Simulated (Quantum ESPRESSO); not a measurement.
# Bands by layer and vacuum level of monolayer GaS, strain +3 %, part 2 of 4

Aim: the bands that angle-resolved photoemission would see on monolayer GaS, strain +3 %, and the vacuum level.

Quantum ESPRESSO 7.5; DFT, PBEsol, plane waves, ultrasoft GBRV pseudopotentials, scalar-relativistic.

So far: The structure; Projected DOS and spectra.

### 3. Relaxing the atoms

System of this step: GaS. The cell holds 4 atoms: 2 S and 2 Ga. Cell: a = 3.693 Å, b = 3.693 Å, c = 19.650 Å, α = 90.0°, β = 90.0°, γ = 120.0°. It derives from GaS. How the cell was made: sheets cut from a layered crystal; 1 sheet; biaxial strain (%): 3. Regions: L1, 1 atom (1 S); L2, 1 atom (1 Ga); L3, 1 atom (1 Ga); rest, 1 atom (1 S). Vacuum lies along c.

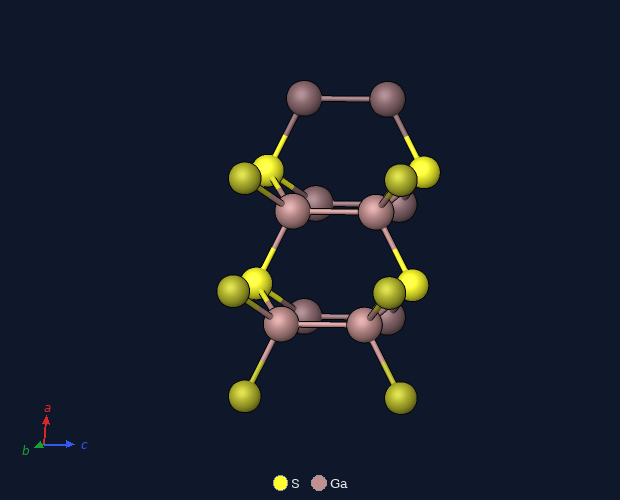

The cell of this step (sulfur yellow, gallium pink). 2×1×1 cells are drawn. Some periodic images of atoms are drawn too.

The cut or typed positions aren't at rest, and spectra shift with geometry, so the relaxation comes first. A dispersion term is on.

The input, relax.in:

```
&control
  calculation = 'relax'
  prefix = 'pes'
  outdir = './tmp'
  pseudo_dir = './pp'
  tprnfor = .true.
  nstep = 45
  forc_conv_thr = 0.00117
/
&system
  ibrav = 0
  nat = 4
  ntyp = 2
  ecutwfc = 40.0
  ecutrho = 200.0
  occupations = 'smearing'
  nbnd = 33
  smearing = 'fd'
  degauss = 0.00147
  vdw_corr = 'dft-d3'
  dftd3_version = 4
/
&electrons
  conv_thr = 2.4e-08
  mixing_beta = 0.3
  electron_maxstep = 120
  mixing_mode = 'local-TF'
/
&ions
/
ATOMIC_SPECIES
S 32.0600 s_pbesol_v1.4.uspp.F.UPF
Ga 69.7230 ga_pbesol_v1.4.uspp.F.UPF
CELL_PARAMETERS angstrom
 3.692550000 0.000000000 0.000000000
 -1.846275000 3.197842105 0.000000000
 0.000000000 0.000000000 19.650000000
ATOMIC_POSITIONS crystal
S 0.666666667 0.333333333 0.618320611
Ga 0.333333333 0.666666667 0.563104326
Ga 0.333333333 0.666666667 0.436895674
S 0.666666667 0.333333333 0.381679389
K_POINTS automatic
6 6 1 0 0 0
```

Started as:

```console
$ OMP_NUM_THREADS=1 mpirun -n 4 pw.x -nk 4 -in relax.in > relax.out
```

The log of the run:

```text
[banner, memory and clock lines left out]
Program PWSCF v.7.5 starts

          URL

     Message from routine setup:
     using ibrav=0 with symmetry is DISCOURAGED, use correct ibrav instead

     G-vector sticks info

     bravais-lattice index     =            0
     lattice parameter (alat)  =       6.9779  a.u.
     unit-cell volume          =    1565.8226 (a.u.)^3
     number of atoms/cell      =            4
     number of atomic types    =            2
     number of electrons       =        50.00
     number of Kohn-Sham states=           33
     kinetic-energy cutoff     =      40.0000  Ry
     charge density cutoff     =     200.0000  Ry
     scf convergence threshold =      2.4E-08
     mixing beta               =       0.3000
     number of iterations used =            8  local-TF  mixing
     energy convergence thresh.=      1.0E-04
     force convergence thresh. =      1.2E-03
     Exchange-correlation= SLA  PW   PSX  PSC
                           (   1   4  10   8   0   0   0)
     nstep                     =           45

     celldm(1)=   6.977908  celldm(2)=   0.000000  celldm(3)=   0.000000
     celldm(4)=   0.000000  celldm(5)=   0.000000  celldm(6)=   0.000000

     crystal axes: (cart. coord. in units of alat)
               a(1) = (   1.000000   0.000000   0.000000 )
               a(2) = (  -0.500000   0.866025   0.000000 )
               a(3) = (   0.000000   0.000000   5.321526 )

     reciprocal axes: (cart. coord. in units 2 pi/alat)
               b(1) = (  1.000000  0.577350 -0.000000 )
               b(2) = (  0.000000  1.154701  0.000000 )
               b(3) = (  0.000000 -0.000000  0.187916 )

     PseudoPot. # 1 for S  read from file:
     ./pp/s_pbesol_v1.4.uspp.F.UPF
     Pseudo is Ultrasoft + core correction, Zval =  6.0
     Generated by new atomic code, or converted to UPF format
     Using radial grid of  907 points,  6 beta functions with:
                l(1) =   0
                l(2) =   0
                l(3) =   1
                l(4) =   1
                l(5) =   2
                l(6) =   2
     Q(r) pseudized with  8 coefficients,  rinner =    1.300   1.300   1.300
                                                       1.300   1.300

     PseudoPot. # 2 for Ga read from file:
     ./pp/ga_pbesol_v1.4.uspp.F.UPF
     Pseudo is Ultrasoft + core correction, Zval = 19.0
     Generated by new atomic code, or converted to UPF format
     Using radial grid of  871 points,  6 beta functions with:
                l(1) =   0
                l(2) =   0
                l(3) =   1
                l(4) =   1
                l(5) =   2
                l(6) =   2
     Q(r) pseudized with  8 coefficients,  rinner =    1.250   1.250   1.250
                                                       1.250   1.250

     atomic species   valence    mass     pseudopotential
     S                 6.00    32.06000     S ( 1.00)
     Ga               19.00    69.72300     Ga( 1.00)

     12 Sym. Ops. (no inversion) found

   Cartesian axes

     site n.     atom                  positions (alat units)
         1        S      tau(   1) = (   0.5000000   0.2886751   3.2904091  )
         2        Ga     tau(   2) = (  -0.0000000   0.5773503   2.9965742  )
         3        Ga     tau(   3) = (  -0.0000000   0.5773503   2.3249516  )
         4        S      tau(   4) = (   0.5000000   0.2886751   2.0311167  )

     DFT-D3 Dispersion Correction (3-body terms):
       Reference C6 values for interpolation:

         atom   Coordination number   C6
         S          0.000           268.01
         S          0.995           261.99
         S          1.990           251.62
         Ga         0.000           967.50
         Ga         0.960           843.30
         Ga         1.931           515.75
         Ga         2.923           344.63

       Values used:

         atom   Coordination number  R0_AB[au]  C6      C8
         S          2.996            3.128    251.62  12327.26
         Ga         4.172            3.740    344.63  38742.76
         Ga         4.172            3.740    344.63  38742.76
         S          2.996            3.128    251.62  12327.26

         Molecular C6 ( Ry / a.u.^6 ) =      4729.62

     number of k points=     7  Fermi-Dirac smearing, width (Ry)=  0.0015
                       cart. coord. in units 2pi/alat
        k(    1) = (   0.0000000   0.0000000   0.0000000), wk =   0.0555556
        k(    2) = (   0.0000000   0.1924501   0.0000000), wk =   0.3333333
        k(    3) = (   0.0000000   0.3849002   0.0000000), wk =   0.3333333
        k(    4) = (   0.0000000  -0.5773503   0.0000000), wk =   0.1666667
        k(    5) = (   0.1666667   0.2886751   0.0000000), wk =   0.3333333
        k(    6) = (   0.1666667   0.4811252   0.0000000), wk =   0.6666667
        k(    7) = (   0.3333333   0.5773503   0.0000000), wk =   0.1111111

     Dense  grid:    74771 G-vectors     FFT dimensions: (  32,  32, 180)

     Smooth grid:    53423 G-vectors     FFT dimensions: (  30,  30, 150)

     Initial potential from superposition of free atoms

     starting charge      47.9999, renormalised to      50.0000

     negative rho (up, down):  2.246E-03 0.000E+00
     Starting wfcs are   32 randomized atomic wfcs +    1 random wfcs

     per-process dynamical memory:    60.9 Mb

     Self-consistent Calculation

     iteration #  1     ecut=    40.00 Ry     beta= 0.30
     Davidson diagonalization with overlap
     ethr =  1.00E-02,  avg # of iterations =  7.3

     negative rho (up, down):  5.025E-03 0.000E+00

     total energy              =    -878.62563817 Ry
     estimated scf accuracy    <       9.43824072 Ry

     iteration #  2     ecut=    40.00 Ry     beta= 0.30
     Davidson diagonalization with overlap
     ethr =  1.00E-02,  avg # of iterations =  1.6

     negative rho (up, down):  1.084E-02 0.000E+00

     total energy              =    -877.94079999 Ry
     estimated scf accuracy    <       2.82144473 Ry

     iteration #  3     ecut=    40.00 Ry     beta= 0.30
     Davidson diagonalization with overlap
     ethr =  5.64E-03,  avg # of iterations =  2.0

     negative rho (up, down):  2.053E-02 0.000E+00

     total energy              =    -878.14488599 Ry
     estimated scf accuracy    <       0.31348477 Ry

     iteration #  4     ecut=    40.00 Ry     beta= 0.30
     Davidson diagonalization with overlap
     ethr =  6.27E-04,  avg # of iterations =  5.3

     negative rho (up, down):  2.514E-02 0.000E+00

     total energy              =    -878.18645561 Ry
     estimated scf accuracy    <       0.15585113 Ry

[...]
k = 0.1667 0.4811 0.0000 (  6705 PWs)   bands (ev):

[...]
k = 0.3333 0.5774 0.0000 (  6717 PWs)   bands (ev):

[...]
7.1065

     the Fermi energy is    -0.5975 ev

!    total energy              =    -878.23537876 Ry
[...]
smearing contrib. (-TS)   =       0.00000000 Ry
     internal energy E=F+TS    =    -878.23537876 Ry

     The total energy is F=E-TS. E is the sum of the following terms:
     one-electron contribution =   -3166.69562171 Ry
     hartree contribution      =    1584.97934698 Ry
     xc contribution           =    -112.65147950 Ry
     ewald contribution        =     816.17930313 Ry
     DFT-D3 Dispersion         =      -0.04692765 Ry

     convergence has been achieved in  11 iterations

[...]
Forces acting on atoms (cartesian axes, Ry/au):

     atom    1 type  1   force =     0.00000000    0.00000000    0.00214341
     atom    2 type  2   force =     0.00000000    0.00000000   -0.00447521
     atom    3 type  2   force =    -0.00000000   -0.00000000    0.00447521
     atom    4 type  1   force =     0.00000000    0.00000000   -0.00214341

     Total force =     0.007017     Total SCF correction =     0.000090
     Energy error            =      1.2E-04 Ry
     Gradient error          =      4.5E-03 Ry/Bohr

     number of scf cycles    =   7
     number of bfgs steps    =   6

     energy             old  =    -878.2352590066 Ry
     energy             new  =    -878.2353787568 Ry

     CASE: energy            _new < energy            _old

     new trust radius        =       0.0089869101 bohr
     new conv_thr            =       0.0000000003 Ry

ATOMIC_POSITIONS (crystal)
S                0.6666666670        0.3333333330        0.6136670125
Ga               0.3333333330        0.6666666670        0.5618058025
Ga               0.3333333330        0.6666666670        0.4381941975
S                0.6666666670        0.3333333330        0.3863329875

     XML data file
     NEW-OLD atomic charge density approx. for the potential

[...]
per-process dynamical memory:    69.7 Mb

     Self-consistent Calculation

[...]
Threshold (ethr) on eigenvalues was too large:
     Diagonalizing with lowered threshold

[...]
total energy              =    -878.23542528 Ry
[...]
iteration #  4     ecut=    40.00 Ry     beta= 0.30
     Davidson diagonalization with overlap
     ethr =  4.12E-09,  avg # of iterations =  2.0

[...]
total energy              =    -878.23542494 Ry
     estimated scf accuracy    <       0.00000132 Ry

     iteration #  5     ecut=    40.00 Ry     beta= 0.30
     Davidson diagonalization with overlap
     ethr =  2.63E-09,  avg # of iterations =  2.0

     negative rho (up, down):  2.738E-04 0.000E+00

     total energy              =    -878.23542529 Ry
     estimated scf accuracy    <       0.00000022 Ry

     iteration #  6     ecut=    40.00 Ry     beta= 0.30
     Davidson diagonalization with overlap
     ethr =  4.32E-10,  avg # of iterations =  2.0

     negative rho (up, down):  3.046E-04 0.000E+00

     total energy              =    -878.23542541 Ry
     estimated scf accuracy    <       0.00000012 Ry

     iteration #  7     ecut=    40.00 Ry     beta= 0.30
     Davidson diagonalization with overlap
     ethr =  2.49E-10,  avg # of iterations =  2.0

     negative rho (up, down):  3.202E-04 0.000E+00

     total energy              =    -878.23542544 Ry
     estimated scf accuracy    <       0.00000003 Ry

     iteration #  8     ecut=    40.00 Ry     beta= 0.30
     Davidson diagonalization with overlap
     ethr =  5.98E-11,  avg # of iterations =  4.0

     negative rho (up, down):  3.372E-04 0.000E+00

     total energy              =    -878.23542544 Ry
     estimated scf accuracy    <       0.00000001 Ry

     iteration #  9     ecut=    40.00 Ry     beta= 0.30
     Davidson diagonalization with overlap
     ethr =  2.36E-11,  avg # of iterations =  2.7

     negative rho (up, down):  3.376E-04 0.000E+00

     total energy              =    -878.23542544 Ry
     estimated scf accuracy    <          1.5E-09 Ry

     iteration # 10     ecut=    40.00 Ry     beta= 0.30
     Davidson diagonalization with overlap
     ethr =  3.01E-12,  avg # of iterations =  2.9

     negative rho (up, down):  3.382E-04 0.000E+00

     total energy              =    -878.23542544 Ry
     estimated scf accuracy    <          6.5E-10 Ry

     iteration # 11     ecut=    40.00 Ry     beta= 0.30
     Davidson diagonalization with overlap
     ethr =  1.30E-12,  avg # of iterations =  2.0

     negative rho (up, down):  3.383E-04 0.000E+00

     End of self-consistent calculation

          k = 0.0000 0.0000 0.0000 (  6621 PWs)   bands (ev):

[...]
4.5680

          k = 0.0000 0.1925 0.0000 (  6622 PWs)   bands (ev):

[...]
5.5027

          k = 0.0000 0.3849 0.0000 (  6676 PWs)   bands (ev):

[...]
6.4823

          k = 0.0000-0.5774 0.0000 (  6708 PWs)   bands (ev):

[...]
7.2228

          k = 0.1667 0.2887 0.0000 (  6711 PWs)   bands (ev):

[...]
5.6643

          k = 0.1667 0.4811 0.0000 (  6705 PWs)   bands (ev):

   -95.0523 -95.0522 -95.0512 -95.0509 -95.0213 -95.0049 -15.9571 -15.8823
   -15.8034 -15.7191 -15.6572 -15.6065 -15.6048 -15.5260 -15.4954 -15.3749
   -13.3094 -13.1617  -8.2051  -7.2242  -5.0211  -4.5307  -4.2777  -3.2224
    -2.4575   1.4885   1.9461   3.3387   3.9023   3.9981   5.7811   6.6202
     6.6936

          k = 0.3333 0.5774 0.0000 (  6717 PWs)   bands (ev):

   -95.0522 -95.0522 -95.0511 -95.0511 -95.0214 -95.0050 -15.9619 -15.8925
   -15.8031 -15.7271 -15.6478 -15.6145 -15.6039 -15.5127 -15.5085 -15.3689
   -13.0512 -12.9398  -8.3075  -7.3239  -5.7751  -5.3468  -3.7610  -3.0536
    -2.9010   1.2693   2.3404   3.5293   4.4642   5.1610   6.0140   6.7861
     7.1016

     the Fermi energy is    -0.5987 ev

!    total energy              =    -878.23542544 Ry
     estimated scf accuracy    <          2.1E-11 Ry
     smearing contrib. (-TS)   =       0.00000000 Ry
     internal energy E=F+TS    =    -878.23542544 Ry

     The total energy is F=E-TS. E is the sum of the following terms:
     one-electron contribution =   -3169.69501089 Ry
     hartree contribution      =    1586.47197087 Ry
     xc contribution           =    -112.64985358 Ry
     ewald contribution        =     817.68440927 Ry
     DFT-D3 Dispersion         =      -0.04694110 Ry

     convergence has been achieved in  11 iterations

     negative rho (up, down):  3.383E-04 0.000E+00

     Forces acting on atoms (cartesian axes, Ry/au):

     atom    1 type  1   force =     0.00000000   -0.00000000    0.00071235
     atom    2 type  2   force =    -0.00000000   -0.00000000   -0.00054048
     atom    3 type  2   force =     0.00000000    0.00000000    0.00054048
     atom    4 type  1   force =     0.00000000    0.00000000   -0.00071235

     Total force =     0.001265     Total SCF correction =     0.000034
     Energy error            =      4.7E-05 Ry
     Gradient error          =      7.1E-04 Ry/Bohr

     bfgs converged in   8 scf cycles and   7 bfgs steps
     (criteria: energy <  1.0E-04 Ry, force <  1.2E-03 Ry/Bohr)

     End of BFGS Geometry Optimization

     Final energy             =    -878.2354254418 Ry

     File ./tmp/pes.bfgs deleted, as requested
Begin final coordinates

ATOMIC_POSITIONS (crystal)
S                0.6666666670        0.3333333330        0.6136670125
Ga               0.3333333330        0.6666666670        0.5618058025
Ga               0.3333333330        0.6666666670        0.4381941975
S                0.6666666670        0.3333333330        0.3863329875
End final coordinates

     XML data file, charge density, pseudopotentials, collected wavefunctions

                                        0.00s GPU  (     754 calls)
```

Wall time 3.4 min (4 MPI ranks of Intel Xeon at 2.70GHz, shared host).

The steps of the relaxation:

```
step  energy less that of the first step (eV)  largest force (eV/Å)
   1                                   0.0000                0.4975
   2                                  -0.0097                0.3967
   3                                  -0.0175                0.3049
   4                                  -0.0262                0.1870
   5                                  -0.0344                0.2455
   6                                  -0.0385                0.2112
   7                                  -0.0401                0.1151
   8                                  -0.0407                0.0183
```

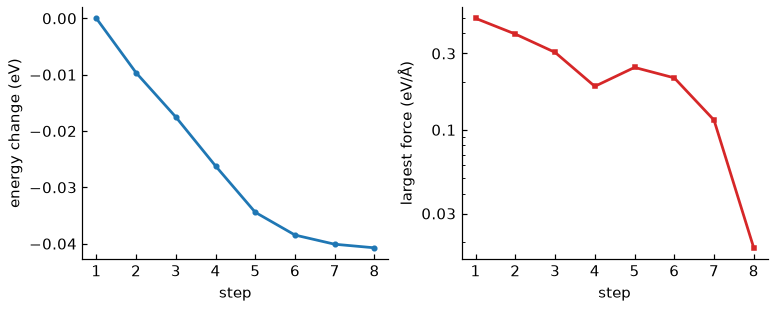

Energy and largest force along the relaxation.

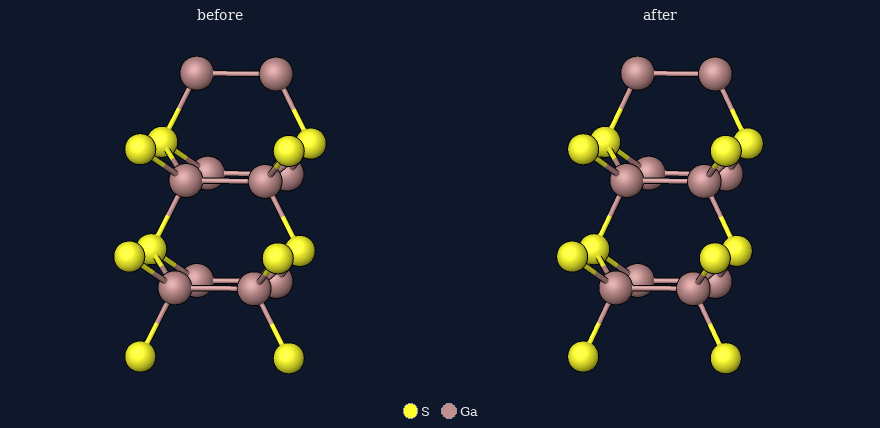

Before and after, at one scale.

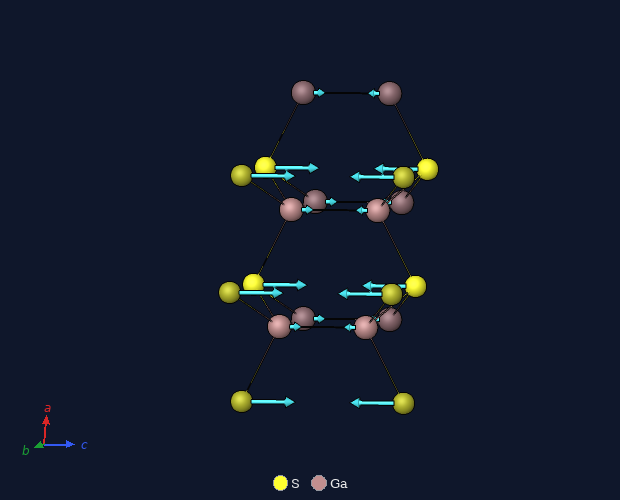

Displacements in the relaxation, exaggerated; the longest in the cell stands for 0.09 Å. 2×1×1 cells are drawn. Some periodic images of atoms are drawn too.

The atoms that moved most (Å):

| atom | dx | dy | dz | length |
| --- | --- | --- | --- | --- |
| S4 | 0.000 | 0.000 | 0.091 | 0.091 |
| S1 | 0.000 | 0.000 | -0.091 | 0.091 |
| Ga2 | 0.000 | 0.000 | -0.026 | 0.026 |
| Ga3 | 0.000 | 0.000 | 0.026 | 0.026 |

The relaxed structure:

```cif
data_structure
_symmetry_space_group_name_H-M 'P 1'
_symmetry_Int_Tables_number 1
_cell_length_a 3.6925
_cell_length_b 3.6925
_cell_length_c 19.6500
_cell_angle_alpha 90.000
_cell_angle_beta 90.000
_cell_angle_gamma 120.000
_cell_volume 232.03
loop_
_atom_site_label
_atom_site_type_symbol
_atom_site_fract_x
_atom_site_fract_y
_atom_site_fract_z
_atom_site_occupancy
S1 S 0.66667 0.33333 0.61367 1
Ga2 Ga 0.33333 0.66667 0.56181 1
Ga3 Ga 0.33333 0.66667 0.43819 1
S4 S 0.66667 0.33333 0.38633 1
```

This step gave:

| Item | Value |
| --- | --- |
| free energy | -11949.0017 eV |
| Fermi energy | -0.5987 eV |
| gap on the k-mesh | 1.815 eV |

The relaxation ends 10 meV an atom lower, with a largest force of 0.018 eV/Å.

[end of part 2 of 4]

[Logs are printed without paths, hosts, clocks, repeated set-up lines and the standing remarks that a program may print on its own settings, such as how far it seeks lower states.]

[Hosts, paths, dates, database ids (printed as entryN), source tags and the programs' standing remarks are cut or masked in the printed files.]

[Maps of the electrostatic potential energy from the unnamed code leave out the sawtooth potential of an applied field or a dipole correction, so their vacuum need not be flat; work functions include it.]
